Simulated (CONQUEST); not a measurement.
**Run report: ZrSe2, single-point calculation (part 1 of 2)**

ZrSe2 (slab, 12 atoms in the cell), computed with Kohn-Sham DFT of a periodic cell, WC, PseudoDojo NC PBEsol, no spin polarisation (CONQUEST 1.3).

The structure derives from an entry of the Crystallography Open Database. It belongs to a series of runs on one base structure; here: the (0 0 1) slab of ZrSe2, cut from the database cell, not relaxed.

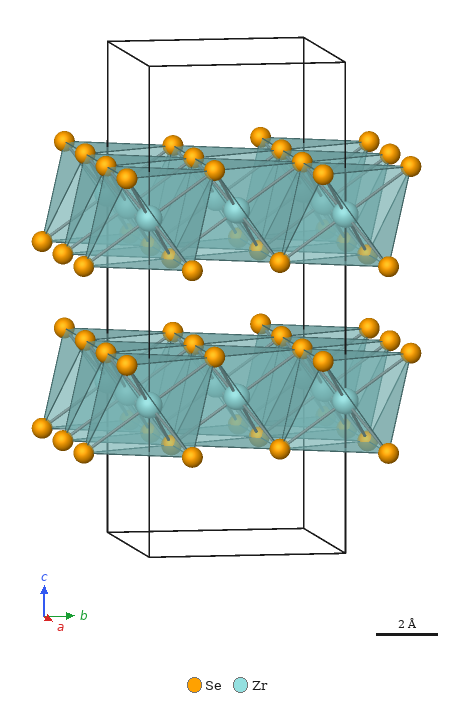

**Figure 1.** The structure (polyhedral view of the 2 × 1 repeat of the cell, with the vacuum cut short, seen slightly off an axis; polyhedra are completed across the faces of the cell). An atom can appear more than once, as a periodic image.

Input file
```
IO.Title ZrSe2
IO.Coordinates coords.dat
IO.FractionalAtomicCoords F
IO.Iprint 2
IO.Iprint_init 1
General.NumberOfSpecies 2
General.PseudopotentialType hamann
General.FunctionalType 104
General.DifferentFunctional T
AtomMove.TypeOfRun static
AtomMove.FullStress T
Grid.GridCutoff 100
DM.SolutionMethod diagon
Diag.MPMesh T
Diag.GammaCentred T
Diag.MPMeshX 6
Diag.MPMeshY 4
Diag.MPMeshZ 1
Diag.kT 0.00099223
minE.SCTolerance 1e-6
SC.MaxIters 100
IO.AtomChargeOutput T
SC.KerkerPreCondition T
SC.KerkerFactor 0.3
SC.LinearMixingFactor 0.3
IO.DumpChargeDensity T
IO.DumpESPot T
%block ChemicalSpeciesLabel
1 78.960 Se
2 91.220 Zr
%endblock
```

Hardware: 1 thread of AMD EPYC (Zen 3), 24 GiB of memory available, shared host.

Run as:
```bash
OMP_NUM_THREADS=1 Conquest
```

The program's output
```
Simulation cell dimensions:     7.1772 a0 x    12.4312 a0 x    45.8977 a0

      Atomic coordinates (a0)
         Atom         X         Y         Z  Species
            1    0.0000    4.1437   31.7247        1
            2    3.5886   10.3594   31.7247        1
            3    0.0000    0.0000   28.7994        2
            4    3.5886    6.2156   28.7994        2
            5    0.0000    8.2875   25.8741        1
            6    3.5886    2.0719   25.8741        1
            7    0.0000    4.1437   20.0235        1
            8    3.5886   10.3594   20.0235        1
            9    0.0000    0.0000   17.0982        2
           10    3.5886    6.2156   17.0982        2
           11    0.0000    8.2875   14.1729        1
           12    3.5886    2.0719   14.1729        1

         Monkhorst-Pack mesh:   6 x   4 x   1 gamma-centred
        This calculation includes non-local pseudopotentials,
         with a maximum core radius of      8.21534024

    Job title: ZrSe2
    Job to be run: static calculation

    Ground state search:
      Support functions represented with PAO basis
      1:1 PAO to SF mapping
      Non-spin-polarised electrons
      Solving for the K matrix using diagonalisation
      Using Fermi-Dirac smearing

    Integration grid size:     36 x   60 x  216

    Integration grid spacing:  0.199 a0 x 0.207 a0 x 0.212 a0

    Number of species:  2
    --------------------------------------------------------
    |   #  mass (au)  Charge (e)  SF Rad (a0)  NSF  Label  |
    --------------------------------------------------------
    |   1     78.960      16.000        6.587   14  Se     |
    |   2     91.220      12.000        8.500   13  Zr     |
    --------------------------------------------------------
          SCF tolerance:                 0.00000100
          SCF iterations:               100

    The functional used will be GGA WC

           radial cut-off to be used is taken to be max PAO cut-off radius for this species:    6.366323

           greatest ang. mom. for making density from PAOs:  2

           radial cut-off to be used is taken to be max PAO cut-off radius for this species:    8.215340

           greatest ang. mom. for making density from PAOs:  2
    Minimum blocs/proc is     7290. Maximum blocs/proc is     7290
    set_atom_dens: In set_atomic_density, electrons :     176.000000000000
 matrix_size & matrix_size_padH =          164         164

    Screened ion int: energy:    -883.977603537801 Ha

    new_SC_potl: Starting.  Tolerance:  0.10000E-05

    PulayMixSC: Starting Pulay mixing, A_up =  0.300 A_dn =  0.300
    PulayMixSC: Spin non-polarised calculation.
    PulayMixSC: with Kerker preconditioning, q0 =  0.300
          Harris-Foulkes Energy            :     -1172.915067570139172 Ha
          (TS=0 as O(N) or entropic contribution is negligible)
          DFT Total Energy                 :     -1172.688842075694083 Ha
          Total number of electrons        :       176.000000000016314
    PulayMixSC: Pulay iteration     1 residual:              0.10508E-02
          Harris-Foulkes Energy            :     -1172.885907074323995 Ha
          (TS=0 as O(N) or entropic contribution is negligible)
          DFT Total Energy                 :     -1172.740525460415029 Ha
          Total number of electrons        :       176.000041723455382
    PulayMixSC: Pulay iteration     2 residual:              0.84944E-03
          Harris-Foulkes Energy            :     -1172.834833847819937 Ha
          GroundState Energy (E-(1/2)TS)   :     -1172.834836443947779 Ha
          Free Energy (E-TS)               :     -1172.834839040075622 Ha
          DFT Total Energy                 :     -1172.831069152882264 Ha
          Total number of electrons        :       176.000186465639842
    PulayMixSC: Pulay iteration     3 residual:              0.20494E-03
          Harris-Foulkes Energy            :     -1172.835874568712597 Ha
          GroundState Energy (E-(1/2)TS)   :     -1172.835874895587949 Ha
          Free Energy (E-TS)               :     -1172.835875222463301 Ha
          DFT Total Energy                 :     -1172.831406327919694 Ha
          Total number of electrons        :       176.000127815493585
    PulayMixSC: Pulay iteration     4 residual:              0.16728E-03
          Harris-Foulkes Energy            :     -1172.834095312919771 Ha
          GroundState Energy (E-(1/2)TS)   :     -1172.834097265051241 Ha
          Free Energy (E-TS)               :     -1172.834099217182938 Ha
          DFT Total Energy                 :     -1172.833072523103738 Ha
          Total number of electrons        :       176.000139921499454
    PulayMixSC: Pulay iteration     5 residual:              0.40986E-04
          Harris-Foulkes Energy            :     -1172.833914615456933 Ha
          GroundState Energy (E-(1/2)TS)   :     -1172.833915923208224 Ha
          Free Energy (E-TS)               :     -1172.833917230959514 Ha
          DFT Total Energy                 :     -1172.833691755675773 Ha
          Total number of electrons        :       176.000152401729792
    PulayMixSC: Pulay iteration     6 residual:              0.16361E-04
          Harris-Foulkes Energy            :     -1172.833899748165777 Ha
          GroundState Energy (E-(1/2)TS)   :     -1172.833901064675047 Ha
          Free Energy (E-TS)               :     -1172.833902381184089 Ha
          DFT Total Energy                 :     -1172.833708986786405 Ha
          Total number of electrons        :       176.000151479091500
    PulayMixSC: Pulay iteration     7 residual:              0.14541E-04
          Harris-Foulkes Energy            :     -1172.833853884087603 Ha
          GroundState Energy (E-(1/2)TS)   :     -1172.833855309889032 Ha
          Free Energy (E-TS)               :     -1172.833856735690233 Ha
          DFT Total Energy                 :     -1172.833742054748200 Ha
          Total number of electrons        :       176.000145895626787
    PulayMixSC: Pulay iteration     8 residual:              0.74410E-05
          Harris-Foulkes Energy            :     -1172.833839303499644 Ha
          GroundState Energy (E-(1/2)TS)   :     -1172.833840769025528 Ha
          Free Energy (E-TS)               :     -1172.833842234551412 Ha
          DFT Total Energy                 :     -1172.833749166773487 Ha
          Total number of electrons        :       176.000147883940741
    PulayMixSC: Pulay iteration     9 residual:              0.62523E-05
          Harris-Foulkes Energy            :     -1172.833833267082809 Ha
          GroundState Energy (E-(1/2)TS)   :     -1172.833834732716468 Ha
          Free Energy (E-TS)               :     -1172.833836198350127 Ha
          DFT Total Energy                 :     -1172.833754075930983 Ha
          Total number of electrons        :       176.000147316131688
    PulayMixSC: Pulay iteration    10 residual:              0.57779E-05
          Harris-Foulkes Energy            :     -1172.833810306061196 Ha
          GroundState Energy (E-(1/2)TS)   :     -1172.833811744071227 Ha
          Free Energy (E-TS)               :     -1172.833813182081030 Ha
          DFT Total Energy                 :     -1172.833772180925735 Ha
          Total number of electrons        :       176.000143946526379
    PulayMixSC: Pulay iteration    11 residual:              0.43789E-05
          Harris-Foulkes Energy            :     -1172.833800956759205 Ha
          GroundState Energy (E-(1/2)TS)   :     -1172.833802423280076 Ha
          Free Energy (E-TS)               :     -1172.833803889800720 Ha
          DFT Total Energy                 :     -1172.833776089762068 Ha
          Total number of electrons        :       176.000148044195100
    PulayMixSC: Pulay iteration    12 residual:              0.39763E-05
          Harris-Foulkes Energy            :     -1172.833796422449495 Ha
          GroundState Energy (E-(1/2)TS)   :     -1172.833797891052200 Ha
          Free Energy (E-TS)               :     -1172.833799359654904 Ha
          DFT Total Energy                 :     -1172.833779653145029 Ha
          Total number of electrons        :       176.000147950416306
    PulayMixSC: Pulay iteration    13 residual:              0.37761E-05
          Harris-Foulkes Energy            :     -1172.833783688944777 Ha
          GroundState Energy (E-(1/2)TS)   :     -1172.833785132870162 Ha
          Free Energy (E-TS)               :     -1172.833786576795546 Ha
          DFT Total Energy                 :     -1172.833794456410715 Ha
          Total number of electrons        :       176.000142799164081
    PulayMixSC: Pulay iteration    14 residual:              0.31070E-05
          Harris-Foulkes Energy            :     -1172.833782367078584 Ha
          GroundState Energy (E-(1/2)TS)   :     -1172.833783836520070 Ha
          Free Energy (E-TS)               :     -1172.833785305961783 Ha
          DFT Total Energy                 :     -1172.833798642336887 Ha
          Total number of electrons        :       176.000146729732620
    PulayMixSC: Pulay iteration    15 residual:              0.29013E-05
          Harris-Foulkes Energy            :     -1172.833784390237724 Ha
          GroundState Energy (E-(1/2)TS)   :     -1172.833785865601612 Ha
          Free Energy (E-TS)               :     -1172.833787340965500 Ha
          DFT Total Energy                 :     -1172.833802113724687 Ha
          Total number of electrons        :       176.000147624451159
    PulayMixSC: Pulay iteration    16 residual:              0.27710E-05
          Harris-Foulkes Energy            :     -1172.833787794383852 Ha
          GroundState Energy (E-(1/2)TS)   :     -1172.833789275852951 Ha
          Free Energy (E-TS)               :     -1172.833790757322049 Ha
          DFT Total Energy                 :     -1172.833806289069344 Ha
          Total number of electrons        :       176.000147929335157
    PulayMixSC: Pulay iteration    17 residual:              0.26163E-05
          Harris-Foulkes Energy            :     -1172.833794369219049 Ha
          GroundState Energy (E-(1/2)TS)   :     -1172.833795873536474 Ha
          Free Energy (E-TS)               :     -1172.833797377853671 Ha
          DFT Total Energy                 :     -1172.833820102353911 Ha
          Total number of electrons        :       176.000149782808904
    PulayMixSC: Pulay iteration    18 residual:              0.21151E-05
          Harris-Foulkes Energy            :     -1172.833795682056461 Ha
          GroundState Energy (E-(1/2)TS)   :     -1172.833797187456639 Ha
          Free Energy (E-TS)               :     -1172.833798692856817 Ha
          DFT Total Energy                 :     -1172.833821890922081 Ha
          Total number of electrons        :       176.000148411123945
    PulayMixSC: Pulay iteration    19 residual:              0.20362E-05
          Harris-Foulkes Energy            :     -1172.833801231231064 Ha
          GroundState Energy (E-(1/2)TS)   :     -1172.833802741259888 Ha
          Free Energy (E-TS)               :     -1172.833804251288939 Ha
          DFT Total Energy                 :     -1172.833826238962502 Ha
          Total number of electrons        :       176.000142214527557
    PulayMixSC: Pulay iteration    20 residual:              0.18312E-05
          Harris-Foulkes Energy            :     -1172.833803684823124 Ha
          GroundState Energy (E-(1/2)TS)   :     -1172.833805193555918 Ha
```
